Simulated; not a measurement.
# Single-point calculation of C4Sc

- system: C4Sc, multiplicity 2
- method: UHF/STO-3G

The geometry comes from this level: PBE0-D4/def2-SVP.

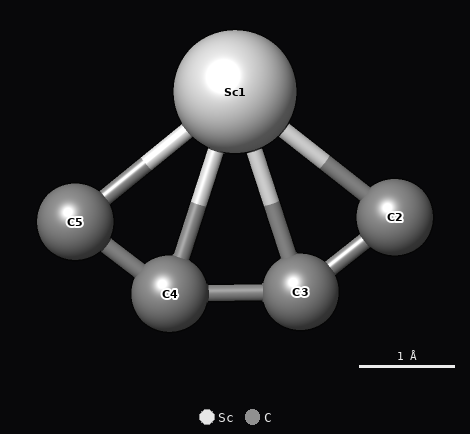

The input geometry (ball-and-stick view, seen on its broad side; atoms are numbered from 1 in the order of the input). Sticks mark near contacts. Bond lengths as drawn: C–C 1.27 to 1.38 Å and C–Sc 2.17 to 2.25 Å.

Key numbers

| quantity | value |
| --- | --- |
| outcome | converged |
| total energy | −24532.0835 eV |
| ⟨S²⟩ | 1.981 |
| SCF solution under orbital rotations | stable |
| HOMO (either spin) | −5.53 eV |
| LUMO (either spin) | 3.64 eV |
| hardware | 4 threads of Intel Xeon, 11 GiB of memory available, shared host |
| peak memory | 0.33 GiB |

Notes

⟨S²⟩ is 1.98 against 0.75 for a pure state: the solution is spin-contaminated.

The input
```yaml
crystal:
  periodic: [false, false, false]
  atoms:
    - {symbol: Sc, position_ang: [-1.269154, 0.587909, -0.018196]}
    - {symbol: C, position_ang: [0.669409, 1.544437, 0.153790]}
    - {symbol: C, position_ang: [0.959688, 0.315199, 0.073004]}
    - {symbol: C, position_ang: [0.381536, -0.936431, -0.053422]}
    - {symbol: C, position_ang: [-0.741479, -1.511113, -0.155177]}
basis:
  gaussian: {orbitals: STO-3G}
magnetization: {spin_polarized: true, initial_magnetization: 1}
hamiltonian: {xc: hf}
scf: {omitted_lower_state_checks: [starts]}
output: {orbitals: {seedname: orbitals}}
```

Launched with:
```bash
dft run in.yaml --threads 4 --pin off --events-out ev --progress --plain --max-ram 8704MiB
```

The program's output
```
Functional definition: HF
  name "HF"
  cite "Fock, Z. Phys. 61, 126 (1930) doi:10.1007/BF01340294"
  parent pbe
  exchange = exact_x
  correlation = 0
these checks for a lower state are left out or cut short: starts
500 factors; integrals over basis functions are off by at most 1.9e-4 eV
mean field evaluation 1: about -24528.5001 eV, gradient 1.6e1 eV
mean field evaluation 2: about -24528.5747 eV, gradient 1.6e1 eV
mean field evaluation 4: about -24531.0866 eV, gradient 3.3e0 eV
mean field evaluation 8: about -24531.3702 eV, gradient 1.4e-1 eV
mean field evaluation 16: about -24531.3731 eV, gradient 2.8e-2 eV
mean field -24532.08351288 eV, -901.5374406549 hartree, gradient 1.7e-5 eV, S^2 1.981270; 0 other end points of the search recorded, 0 dependent functions left out
reference -24532.08351288 eV, -901.5374406549 hartree; 23, 22 occupied and 15, 16 virtual orbitals, 500 factors
Total energy: -24532.08351288 eV, -901.5374406549 hartree
Checks for a lower state left out: starts
```

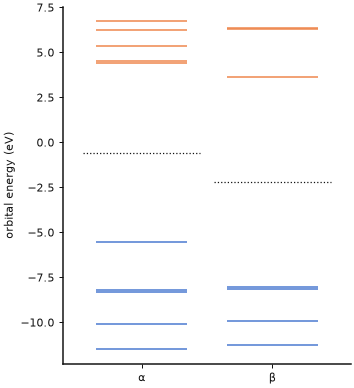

Orbital energies near the frontier for α and β spins; the dotted line parts filled from empty levels, and levels within 0.02 eV of each other stand side by side. α: highest filled −5.53 eV, lowest empty 4.38 eV, 9.91 eV apart; β: highest filled −8.04 eV, lowest empty 3.64 eV, 11.68 eV apart.

Run time: the run behind this (5 atoms in its input) took 0.25 s of wall time on 4 threads of Intel Xeon 6975P-C. The machine was shared, and the program was a development build.
